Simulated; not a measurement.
# Levels of theory for the phonons of InP (F-43m), part 2 of 2

Aim: how much do the phonons of InP (F-43m) hang on the functional and the potentials, and what does each cost?

DFT LDA, scalar-relativistic, plane waves, PAW; PAW set soft_1 (the session's first sound run).

So far, highest optical mode at the zone centre (no LO-TO term) (cm⁻¹): step 4 (a first phonon run, LDA, PAW; PAW set soft_1) 304; step 6 (k-mesh 20×20×20, LDA, PAW; PAW set soft_1) 304; step 8 (PBE, PAW; PAW set soft_1, cell volume +7.0 %, k-mesh 20×20×20) 284; step 10 (PBE+D3(BJ), PAW; PAW set soft_1, cell volume +3.5 %, k-mesh …) 297.

The database entry behind the starting cell differs from later determinations by our own check (0.1 to 0.3 % short, probably kX units), so it need not match the best structure at ambient conditions.

In doubt: the program warns that the response may not be converged on this k-mesh (steps 6, 8, 10), which bears on the force constants and all frequencies.

## Step 12: Phonons at this level, cutoff 500 eV, k-mesh 20×20×20

The input, input.yaml:

```yaml
crystal:
  lattice:
    - [0.0, 2.9538079432, 2.9538079432]
    - [2.9538079432, 0.0, 2.9538079432]
    - [2.9538079432, 2.9538079432, 0.0]
  atoms:
    - { symbol: In, position: [0.0, 0.0, 0.0] }
    - { symbol: P, position: [0.25, 0.25, 0.25] }
kpoints:
  mp_grid: { grid: [20, 20, 20] }
hamiltonian:
  xc: r2scan
  pseudopotentials: { kind: paw, paw: { folder: soft_1 } }
scf:
  occupations: { method: fixed }
output:
  eigenvalues: true
phonons:
  method: dfpt
  dielectric: true
  rigid_motions: translations
```

On the command line:

```console
$ dft run input.yaml --threads 4 --pin off --max-ram 16384MiB --backend cpu --events-out ev --progress --plain --runs-dir out
```

The job ended after 6.3 min (4 threads of Arm Neoverse V2, shared host; peak memory 4.1 GiB).

Without the LO-TO term. Patterns of degenerate modes are one choice out of their space. The modes at Γ (shares of kinetic energy by element, %):

```csv
mode,frequency (cm⁻¹),symmetry,In %,P %
1,0.0,acoustic,79,21
2,0.0,acoustic,79,21
3,0.0,acoustic,79,21
4,295.9,T2,21,79
5,295.9,T2,21,79
6,295.9,T2,21,79
```

The highest optical mode at the zone centre (no LO-TO term) is 295.9 cm⁻¹, -7.7 cm⁻¹ against the base run, at a volume +4.2 % from the base.

## Step 13: Relaxation at the next level, cutoff 420 eV, k-mesh 10×10×10

A screened hybrid mixes in a quarter of short-range exact exchange, which tends to open gaps and stiffen bonds; exact exchange is dear, so it runs on a coarser k mesh. The cell is relaxed at this level first, starting from the base cell; the level goes from LDA, PAW; PAW set soft_1 to HSE06, PAW; PAW set soft_1, with a 10×10×10 k mesh.

This step: DFT HSE06, scalar-relativistic, plane waves, PAW; PAW set soft_1.

The input, input.yaml:

```yaml
crystal:
  lattice:
    - [0.0, 2.9134907638, 2.9134907638]
    - [2.9134907638, 0.0, 2.9134907638]
    - [2.9134907638, 2.9134907638, 0.0]
  atoms:
    - { symbol: In, position: [0.0, 0.0, 0.0] }
    - { symbol: P, position: [0.25, 0.25, 0.25] }
kpoints:
  mp_grid: { grid: [10, 10, 10] }
hamiltonian:
  xc: hse06
  pseudopotentials: { kind: paw, paw: { folder: soft_1 } }
scf:
  occupations: { method: fixed }
output:
  forces: true
  stress: true
  eigenvalues: true
relax:
  adjacent_minimum: "off"
  f_tol: 0.001
  max_steps: 60
  cell: { stress_tol: 0.01 }
```

It took 2.8 min on 4 threads; peak memory 5.7 GiB.

Step by step:

| step | energy less that of the first step (eV) | largest force component (eV/Å) | pressure (GPa) | volume (Å³) |
| --- | --- | --- | --- | --- |
| 1 | 0.0000 | 0.0000 | 2.91 | 49.46 |
| 2 | -0.0161 | 0.0000 | -0.50 | 51.78 |
| 3 | -0.0168 | 0.0000 | -0.03 | 51.43 |
| 4 | -0.0168 | 0.0000 | 0.00 | 51.40 |
| 5* | -0.0170 | 0.0000 | 0.00 | 51.40 |

Relaxation steps marked * repeat the geometry before them on a plane-wave basis chosen anew for their cell, so energy and pressure can jump there.

Forces are held to the 24 operations that the run works with; a distortion that breaks them can't arise in this run.

| conventional cell, symmetrised | before | after | change |
| --- | --- | --- | --- |
| a (Å) | 5.827 | 5.902 | +1.3 % |
| b (Å) | 5.827 | 5.902 | +1.3 % |
| c (Å) | 5.827 | 5.902 | +1.3 % |
| volume (Å³/atom) | 24.73 | 25.70 | +3.9 % |

The relaxed structure:

```
In P
1.0
     0.00000    2.95107    2.95107
     2.95107    0.00000    2.95107
     2.95107    2.95107    0.00000
In P
1 1
Direct
  0.00000 0.00000 0.00000
  0.25000 0.25000 0.25000
```

The volume is 25.70 Å³/atom, +3.9 % against the base level.

## Step 14: Phonons at this level, cutoff 420 eV, k-mesh 10×10×10

Phonons at this level's own cell. They come from finite displacements.

input.yaml, the sections that differ from step 13:

```yaml
crystal:
  lattice:
    - [0.0, 2.9510695969, 2.9510695969]
    - [2.9510695969, 0.0, 2.9510695969]
    - [2.9510695969, 2.9510695969, 0.0]
  atoms:
    - { symbol: In, position: [0.0, 0.0, 0.0] }
    - { symbol: P, position: [0.25, 0.25, 0.25] }
output:
  eigenvalues: true
phonons:
  method: fd
  supercell: [1, 1, 1]
# kpoints, hamiltonian, scf: as in step 13
# relax: removed
```

Run time: 2.3 min. Hardware: 4 threads; peak memory 6.2 GiB; 8.9 min of CPU time.

Without the LO-TO term. Patterns of degenerate modes are one choice out of their space. Modes at Γ, with each element's share of the kinetic energy:

```csv
mode,frequency (cm⁻¹),symmetry,In %,P %
1,0.0,acoustic,79,21
2,0.0,acoustic,79,21
3,0.0,acoustic,79,21
4,300.3,T2,21,79
5,300.3,T2,21,79
6,300.3,T2,21,79
```

The highest optical mode at the zone centre (no LO-TO term) is 300.3 cm⁻¹, -3.3 cm⁻¹ against the base run, at a volume +3.9 % from the base.

## Step 15: Comparing the runs

Times are for 4 threads of Arm Neoverse V2, shared host. The runs compared:

```
no.                            level  highest optical mode at the zone centre (no LO-TO term) (cm⁻¹)  volume per atom (Å³)     time  memory (GiB)
  1         LDA, PAW; PAW set soft_1                                                           303.6                 24.73   11 min           4.4
  2         PBE, PAW; PAW set soft_1                                                           284.1                 26.46  2.5 min           3.0
  3  PBE+D3(BJ), PAW; PAW set soft_1                                                           296.6                 25.60  2.4 min           3.1
  4      r2SCAN, PAW; PAW set soft_1                                                           295.9                 25.77  6.3 min           4.1
  5       HSE06, PAW; PAW set soft_1                                                           300.3                 25.70  2.3 min           6.2
```

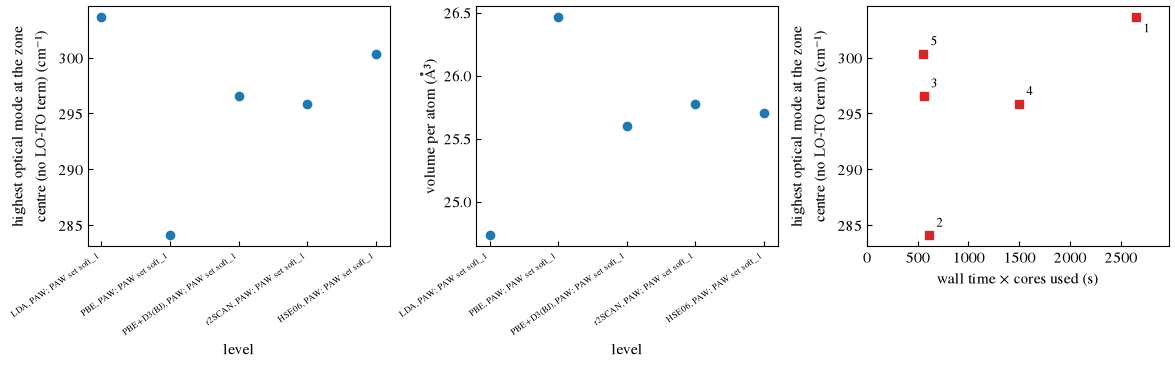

The series as plots; the last panel sets the first result against cost, with the runs numbered as in the table.

## Step 16: The ladder

All rungs together, with their cost.

Cost is the CPU time of the rung's last relaxation and its phonon run, which differ in method or in what they compute, so the costs are not like for like. Ladder, by row:

```
                          level  volume (Å³/atom)  gap on mesh (eV)  highest optical mode at Γ (cm⁻¹)  lowest solved mode, acoustic zeros apart (cm⁻¹)  highest frequency (cm⁻¹)  zero-point energy (eV/cell)  mean ε∞  core-minutes
       LDA, PAW; PAW set soft_1             24.73             0.575                             303.6                                            303.6                         –                            –    11.64          44.2
       PBE, PAW; PAW set soft_1             26.46              0.44                             284.1                                            284.1                         –                            –    11.88          11.3
PBE+D3(BJ), PAW; PAW set soft_1              25.6             0.622                             296.6                                            296.6                         –                            –    11.19          10.6
    r2SCAN, PAW; PAW set soft_1             25.77             1.022                             295.9                                            295.9                         –                            –     9.74            28
     HSE06, PAW; PAW set soft_1              25.7             1.362                             300.3                                            300.3                         –                            –        –          19.4
```

## Step 17: Results

```json
{"highest optical mode at the zone centre (no LO-TO term), LDA, PAW; PAW set soft_1": "304 cm⁻¹", "highest optical mode at the zone centre (no LO-TO term), PBE, PAW; PAW set soft_1": "284 cm⁻¹", "highest optical mode at the zone centre (no LO-TO term), PBE+D3(BJ), PAW; PAW set soft_1": "297 cm⁻¹", "highest optical mode at the zone centre (no LO-TO term), r2SCAN, PAW; PAW set soft_1": "296 cm⁻¹", "highest optical mode at the zone centre (no LO-TO term), HSE06, PAW; PAW set soft_1": "300 cm⁻¹"}
```

**Reading.** Across the rungs the highest optical mode at the zone centre (no LO-TO term) spans 284 cm⁻¹ (PBE, PAW; PAW set soft_1) to 304 cm⁻¹ (LDA, PAW; PAW set soft_1), a spread of 6.4 % of the base value, while the cell spans 24.73 (LDA, PAW; PAW set soft_1) to 26.46 Å³/atom (PBE, PAW; PAW set soft_1). The phonon runs cost from 8.9 min (HSE06, PAW; PAW set soft_1) to 44 min (LDA, PAW; PAW set soft_1) of CPU time. The rungs differ in method, mesh or in what they compute (field response, Raman tensors), so these times are not like for like. Each level has its own relaxed cell, and hybrids run on coarser k meshes. With the field response the log warns that the k mesh is coarse for the force constants too, so the frequencies may not be converged. The PAW files were made for PBE and serve the other functionals too. In the phonons the program treats the change of the C6 weights of the dispersion term with coordination only in part. These are harmonic frequencies at zero temperature: anharmonic shifts, linewidths and thermal expansion are left out.

Calculation against experiment:

| quantity | measured | r2SCAN, PAW; PAW set soft_1 | HSE06, PAW; PAW set soft_1 |
| --- | --- | --- | --- |
| Raman mode, TO (cm⁻¹) | 306.9 | 296 (-3.6 %) | 300 (-2.1 %) |

Measured values from pmc:9331096 (2022).

**Verdict.** For the Raman mode, of the levels listed nearest comes HSE06, PAW; PAW set soft_1 (-2.1 %) and farthest r2SCAN, PAW; PAW set soft_1 (-3.6 %). For Raman mode the calculation has a static lattice, without zero-point motion or thermal expansion.

[Logs are printed without paths, hosts, clocks, repeated set-up lines and the standing remarks that a program may print on its own settings, such as how far it seeks lower states.]

[Hosts, paths, dates, database ids (printed as entryN), source tags and the programs' standing remarks are cut or masked in the printed files.]
